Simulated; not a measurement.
## The substitutional impurity Mg_Hf in HfO2 (P2_1/c) at charge 0

One charge state (0) of a substitutional impurity in HfO2 (P2_1/c), run in a cell of 96 host atoms with 1 Hf taken out and 1 Mg put in.

Method: plane-wave PAW DFT, r2SCAN; relaxation and single points of a defect supercell.

## Step 1: Set-up

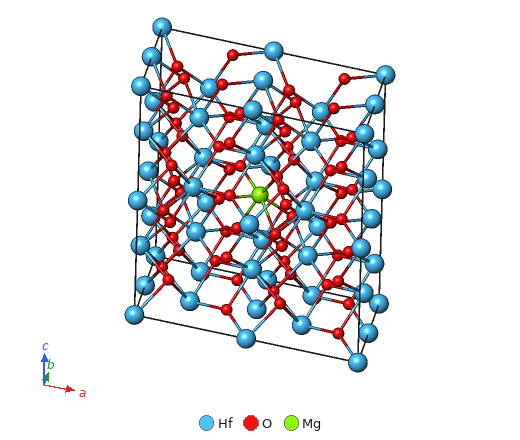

Start, viewed slightly off an axis; hafnium blue, oxygen red, magnesium green. Bonds to atoms that aren't drawn are left out. Some periodic images of atoms are drawn too.

The cell holds 96 atoms: 31 Hf, 64 O and 1 Mg. Its edges and angles: a = 10.229 Å, b = 10.363 Å, c = 10.593 Å, α = 90.0°, β = 99.5°, γ = 90.0°. It derives from HfO2 (space group P2_1/c). Nearest the centre at fractional (0.638, 0.521, 0.604): Mg88 at 0.00 Å, O93 at 2.04 Å, O22 at 2.05 Å, O68 at 2.14 Å, O84 at 2.14 Å, O91 at 2.16 Å, O53 at 2.24 Å, O90 at 2.25 Å.

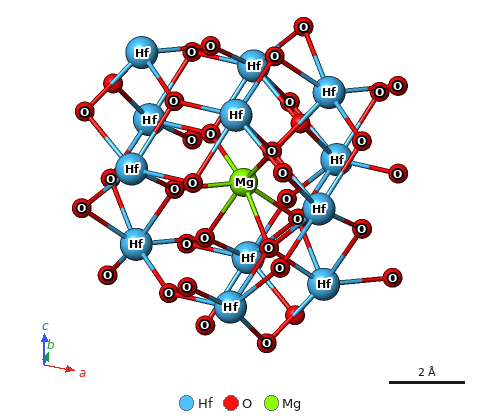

The atoms within 5 Å of the centre.

The host's dielectric constants go in as inputs: principal values (4.68, 5.06, 5.10) for the electrons alone, principal values (15.30, 19.46, 21.76) with the ions, computed on the host (DFPT, PBEsol, on the r2SCAN cell), and a cell off the functional's own equilibrium shifts the ionic part.

The cell's shortest repeat is 10.2 Å.

## Step 2: Relaxing the atoms, r2SCAN

Each atom starts 0.05 Å or so off its site in a random direction. Forces are taken at one point at (¼, ¼, ¼).

Input file q0.relax/input.yaml:

```yaml
crystal:
  lattice:
    - [5.11472524, 0.0, 0.00439096]
    - [0.0, 5.18131434, 0.0]
    - [-0.8752188, 0.0, 5.22383757]
  atoms:
    - { symbol: Hf, position: [0.27617734, 0.45817284, 0.70826142] }
    - { symbol: Hf, position: [0.72382266, 0.95817284, 0.79173858] }
    - { symbol: Hf, position: [0.72382266, 0.54182716, 0.29173858] }
    - { symbol: Hf, position: [0.27617734, 0.04182716, 0.20826142] }
    - { symbol: O, position: [0.44799697, 0.74237157, 0.97842192] }
    - { symbol: O, position: [0.55200303, 0.24237157, 0.52157808] }
    - { symbol: O, position: [0.55200303, 0.25762843, 0.02157808] }
    - { symbol: O, position: [0.44799697, 0.75762843, 0.47842192] }
    - { symbol: O, position: [0.06994267, 0.33347536, 0.34426322] }
    - { symbol: O, position: [0.93005733, 0.83347536, 0.15573678] }
    - { symbol: O, position: [0.93005733, 0.66652464, 0.65573678] }
    - { symbol: O, position: [0.06994267, 0.16652464, 0.84426322] }
  supercell: [2, 2, 2]
  defects: [{ substitution: { at: 87, symbol: Mg } }]
basis:
  ecutwfc: 500
  xc_grid: 2
hamiltonian:
  xc: r2scan
  pseudopotentials: { kind: paw, paw: { folder: soft_1 } }
kpoints:
  mp_grid: { grid: [1, 1, 1], shift: [0.25, 0.25, 0.25] }
scf:
  occupations: { method: fixed }
  max_iter: 100
output:
  forces: true
  charged_corrections:
    epsilon: [[5.04, 0.0, 0.14], [0.0, 5.06, 0.0], [0.14, 0.0, 4.74]]
    static_epsilon: [[21.35, 0.0, 1.58], [0.0, 19.46, 0.0], [1.58, 0.0, 15.71]]
relax:
  f_tol: 0.02
  max_steps: 80
  random_displacement: { amplitude: 0.05, seed: 5965 }
checkpoint:
  write: "../q0.relax.run"
  compress: false
  write_wavefunctions: true
  write_every: 100000
```

Launch:

```bash
$ dft run input.yaml --threads 32 --pin off --max-ram 56524MiB --backend cuda --events-out ev --progress --plain --runs-dir out --max-vram 78GiB
```

What it wrote:

```text
Engine: dft, aarch64-unknown-linux-gnu
[...]
Pseudopotential: Hf, paw, valence charge 26, recommended cutoff 500 eV (meta_gga), soft_1/Hf.paw
Pseudopotential: O, paw, valence charge 6, recommended cutoff 500 eV (meta_gga), soft_1/O.paw
Pseudopotential: Mg, paw, valence charge 10, recommended cutoff 500 eV (meta_gga), soft_1/Mg.paw
Functional definition: r2SCAN
[...]
Crystal: 96 atoms, lattice volume = 1107.655 Å³
Basis set: ecut = 500 eV, 28081 PW (Γ), exchange–correlation on 150×160×160 points (8 copies of the dense FFT grid, shifted against one another)
Bands: 720, of which v1, the nominal top of the filled ones, is band 600 counted from 1 (599 counted from 0)
[...]
SCF iter   1: F=—  HF=-526264.285195 eV  |F-HF|=—  |Δ(HF+E_count)|=         —  Δρ=9.36e-2  dr2=8.60e1  dr2_τ=5.24e0  ethr=3.10e-3  ⟨swp⟩=5.0  Hψ=1939  notcnv=0  defer=116
[...]
SCF iter   2: F=—  HF=-526253.980138 eV  |F-HF|=—  |Δ(HF+E_count)|=    1.03e1  Δρ=5.10e-2  dr2=2.77e1  dr2_τ=2.14e0  ethr=3.10e-3  ⟨swp⟩=2.0  Hψ=1403  notcnv=0  defer=117
[...]
SCF iter  19: F=-526250.962726 eV  HF=-526250.962733 eV  |F-HF|=6.84e-6  |Δ(HF+E_count)|=   2.11e-7  Δρ=2.58e-5  dr2=8.75e-6  dr2_τ=7.12e-7  ethr=8.33e-10  ⟨swp⟩=3.0  Hψ=2368  notcnv=0
SCF 1 converged in 19 iterations: F = -526250.962726 eV  dr2 = 8.75e-6
[...]
relax step   1: F+E_penalty+E_count = -526250.96272567 eV  Δ(F+E_penalty+E_count) = +0.000e0 eV  max|allowed force component| = 2.062e0 eV/Å  Δτ_max = 0.0000 Å  (19 SCF iters, dr2 threshold 1.00e-5 eV [...]
[...]
relax step   3: F+E_penalty+E_count = -526253.29305269 eV  Δ(F+E_penalty+E_count) = -6.143e-1 eV  max|allowed force component| = 5.330e-1 eV/Å  Δτ_max = 0.2000 Å  (14 SCF iters, dr2 threshold 4.69e-5  [...]
[...]
SCF 10 converged in 4 iterations: F = -526253.375086 eV  dr2 = 2.42e-9
[...]
```

It took 19 s on 1 × NVIDIA GB200 with 32 threads of Arm Neoverse V2, shared host; peak memory 2.6 GiB; 51 s of CPU time.

Step by step:

| step | energy less that of the first step (eV) | largest force component (eV/Å) |
| --- | --- | --- |
| 1 | 0.0000 | 2.0621 |
| 2 | -1.7160 | 0.8661 |
| 3 | -2.3303 | 0.5330 |
| 4 | -2.3320 | 0.3780 |
| 5 | -2.4058 | 0.1303 |
| 6 | -2.4031 | 0.1816 |
| 7 | -2.4013 | 0.2036 |
| 8 | -2.4118 | 0.0353 |
| 9 | -2.4124 | 0.0106 |

Relaxation steps 6, 7 were tried and not accepted.

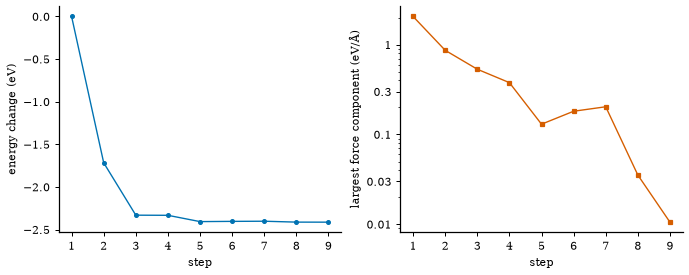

Energy and largest force along the relaxation.

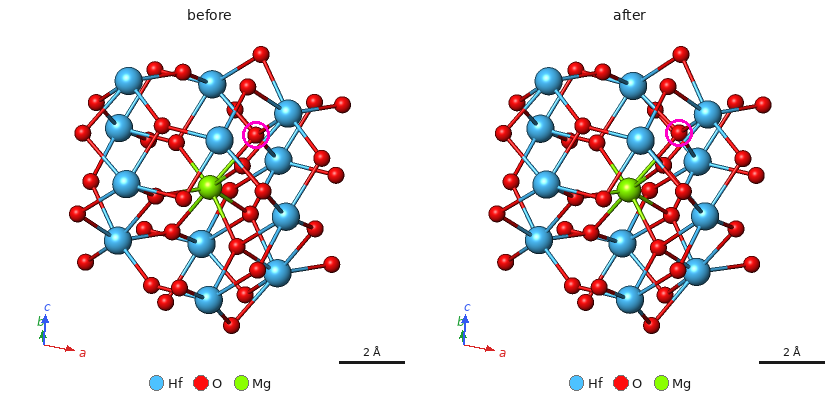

Before and after: the atoms that start within 5 Å of the centre. O90, which moves most, is ringed if it is among them.

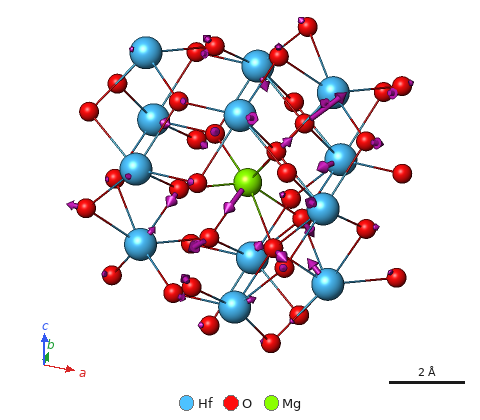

Displacements in the relaxation from the typed sites near the centre, exaggerated, the mean shift taken out; the longest in the cell stands for 0.14 Å.

The atoms that moved most (Å, from the sites as typed, ahead of the random displacement, the mean shift of all atoms taken out):

| atom | dx | dy | dz | length |
| --- | --- | --- | --- | --- |
| O90 | 0.083 | 0.076 | 0.078 | 0.137 |
| Mg88 | -0.033 | -0.082 | -0.057 | 0.105 |
| O84 | -0.041 | 0.037 | -0.050 | 0.075 |
| Hf87 | -0.038 | -0.061 | -0.013 | 0.073 |
| O22 | -0.015 | -0.049 | -0.030 | 0.060 |
| Hf50 | -0.044 | 0.016 | 0.033 | 0.058 |
| O53 | 0.034 | -0.044 | -0.010 | 0.056 |
| Hf61 | 0.030 | 0.042 | -0.013 | 0.053 |

The largest force component ends at 0.0106 eV/Å, within the tolerance of 0.02 eV/Å. The energy fell by 2.41 eV, counted from the randomly displaced start.

Neighbours of Mg88 at the end:

| atom | distance (Å) |
| --- | --- |
| O22 | 2.017 |
| O93 | 2.089 |
| O68 | 2.168 |
| O84 | 2.175 |
| O53 | 2.222 |
| O91 | 2.246 |
| O90 | 2.479 |
| Hf2 | 3.217 |

## Step 3: Single point on the relaxed structure

Defect states can disperse in a cell of this size, so the energy is taken again at a 2×2×2 shifted mesh, on the relaxed structure. This run also reports how far each state near the gap is spread.

The sampling is now a 2×2×2 shifted mesh.

Input file q0.point/input.yaml:

```yaml
crystal:
  checkpoint: "../q0.relax.run"
  host: checkpoint
basis:
  ecutwfc: 500
  xc_grid: 2
hamiltonian:
  xc: r2scan
  pseudopotentials: { kind: paw, paw: { folder: soft_1 } }
kpoints:
  mp_grid: { grid: [2, 2, 2], shift: [0.5, 0.5, 0.5] }
scf:
  occupations: { method: fermi_dirac, width: 0.01 }
  max_iter: 100
output:
  forces: true
  eigenvalues: true
  charged_corrections:
    epsilon: [[5.04, 0.0, 0.14], [0.0, 5.06, 0.0], [0.14, 0.0, 4.74]]
    static_epsilon: [[21.35, 0.0, 1.58], [0.0, 19.46, 0.0], [1.58, 0.0, 15.71]]
    defect_position: [0.638089, 0.520914, 0.604131]
  eigenstates: { localisation: true }
  populations: true
  band_densities: [{ bands: [v1, v1] }, { bands: [c1, c1] }]
  write_density: true
  write_potential: true
  volumetric_format: npy
  elf: true
checkpoint:
  read: "../q0.relax.run"
  write: "../q0.point.run"
  compress: false
  write_wavefunctions: false
  write_every: 100000
```

What it wrote:

```text
crystal.checkpoint: the structure is that of <dir>, a `relax` run, at its step 9: its result, under r2scan at a charge of 0 e; 96 atoms read, 0 with a starting moment; crystal.structure_sha256 for thi [...]
[...]
Crystal: 96 atoms, lattice volume = 1107.655 Å³
Basis set: ecut = 500 eV, 28081 PW (Γ), exchange–correlation on 150×160×160 points (8 copies of the dense FFT grid, shifted against one another)
Bands: 720, of which v1, the nominal top of the filled ones, is band 600 counted from 1 (599 counted from 0)
[...]
SCF iter   2: F=—  HF=-526253.362249 eV  |F-HF|=—  |Δ(HF+E_count)|=   4.95e-3  Δρ=4.58e-4  dr2=2.95e-3  dr2_τ=3.81e-4  ethr=2.06e-6  ⟨swp⟩=2.0  Hψ=4996  notcnv=0
[...]
SCF iter   5: F=—  HF=-526253.355201 eV  |F-HF|=—  |Δ(HF+E_count)|=   6.71e-3  Δρ=1.46e-4  dr2=2.96e-4  dr2_τ=8.74e-6  ethr=5.80e-8  ⟨swp⟩=2.0  Hψ=5163  notcnv=0
SCF iter   6: F=—  HF=-526253.355097 eV  |F-HF|=—  |Δ(HF+E_count)|=   1.04e-4  Δρ=1.09e-4  dr2=1.68e-4  dr2_τ=2.93e-6  ethr=2.47e-8  ⟨swp⟩=2.0  Hψ=4776  notcnv=0
[...]
SCF 1 converged in 15 iterations: F = -526253.361791 eV  dr2 = 6.94e-8
[...]
SCF converged after 15 iterations
[...]
--- Löwdin populations: 96 sites ---
[...]
spilling = 0.002741 (of n_electrons = 1200.000000)
--- Band densities, each state counted as filled ---
[...]
```

Run time: 10 s. Hardware: 1 × NVIDIA GB200 with 32 threads; peak memory 3.8 GiB; 78 s of CPU time.

In the SCF lines HF is the Harris–Foulkes energy and dr2 the Hartree energy of the density residual, in eV; the loop may stop once dr2 is under the threshold and the program's other checks hold. Hψ counts applications of the Hamiltonian.

Under r2SCAN at a 2×2×2 shifted mesh the largest force component on this structure is 0.07 eV/Å.

From eigenstates.tsv, first k-point; energies on the run's zero. The participation number counts the atoms that a state is spread over, of 96; bands count from 0.

| spin | band | energy (eV) | occupation | participation | largest share on | share |
| --- | --- | --- | --- | --- | --- | --- |
| both | 594 | 11.884 | 2.00 | 28.9 | O93 | 0.13 |
| both | 595 | 11.902 | 2.00 | 27.6 | O84 | 0.13 |
| both | 596 | 11.959 | 2.00 | 23.3 | O90 | 0.11 |
| both | 597 | 11.982 | 2.00 | 32.9 | O84 | 0.09 |
| both | 598 | 12.003 | 2.00 | 25.0 | O90 | 0.14 |
| both | 599 | 12.174 | 1.92 | 28.9 | O94 | 0.06 |
| both | 600 | 12.232 | 0.15 | 26.9 | O93 | 0.09 |
| both | 601 | 17.122 | 0.00 | 51.8 | Hf4 | 0.04 |
| both | 602 | 17.199 | 0.00 | 56.7 | Hf74 | 0.04 |
| both | 603 | 17.296 | 0.00 | 62.1 | Hf4 | 0.03 |
| both | 604 | 17.445 | 0.00 | 51.3 | Hf3 | 0.05 |

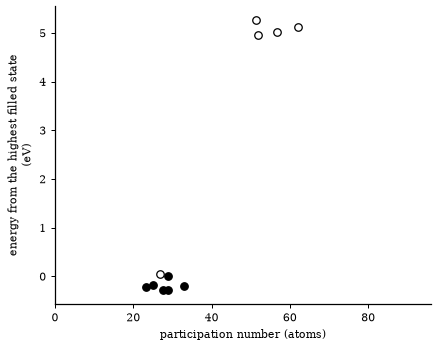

States next to the filling edge at the first k-point: energy against spread. Filled marks are occupied, open marks empty.

From the caveats of place-levels on the r2SCAN run of this state at a 2×2×2 shifted mesh, each cut to its opening words:

- charge 0: its displacements don't fall off away from the defect: farther atoms stand 0.012 Å off the host's places

## Step 4: Results

```json
{
 "charge": "0",
 "total moment": "none, the run has no spin polarisation",
 "energy over the lowest state of this charge, uncorrected": "0.14 eV",
 "energy gained in the first finished relaxation of this state as set up": "2.41 eV, from the randomly displaced start",
 "largest displacement from the ideal sites": "0.14 Å",
 "neighbours of Mg88": "O 2.02, O 2.09, O 2.17, O 2.17, O 2.22, O 2.25 Å",
 "move of Mg88 off its site": "0.11 Å",
 "states at the filling edge": "filled in part"
}
```

In words: At charge 0 the cell relaxes by 2.41 eV from its start (a figure that depends in part on that start) in its first finished relaxation; after the last one (r2SCAN) atoms stand up to 0.14 Å from the ideal sites. place-levels (r2SCAN) holds charge 0 at 2 μB (lowest) and 0 μB (0.14 eV over the lowest), and puts (+1/0) at -0.06 eV (with band filling) and (0/−1) at 0.03 eV above the valence top, with a gap of 4.60 eV. Another run of this charge, with another spin or start, lies 0.14 eV lower under r2SCAN at a 2×2×2 shifted mesh, a margin that sampling or further relaxation can turn. The energy fell by 2.412 eV from the randomly displaced start; against the sites as typed, O90 ends farthest off, by 0.14 Å, once the mean shift is taken out. Under r2SCAN at a 2×2×2 shifted mesh, some levels at the filling edge are filled in part, under a smearing of 0.01 eV. What this leaves open: r2SCAN makes the gap too small and tends to spread out bound carriers; spin–orbit coupling, which can matter with heavy atoms, is left out.

[Logs are printed without paths, hosts, clocks, repeated set-up lines and the standing remarks that a program may print on its own settings, such as how far it seeks lower states.]

[Hosts, paths, dates, database ids (printed as entryN), source tags and the programs' standing remarks are cut or masked in the printed files.]

[A defect's name tells the site on which it was built; relaxed atoms can leave that site.]

[For some hosts the program warned that the k-mesh of the response run may be too coarse for force constants and the static dielectric constant; such warnings are not shown here.]
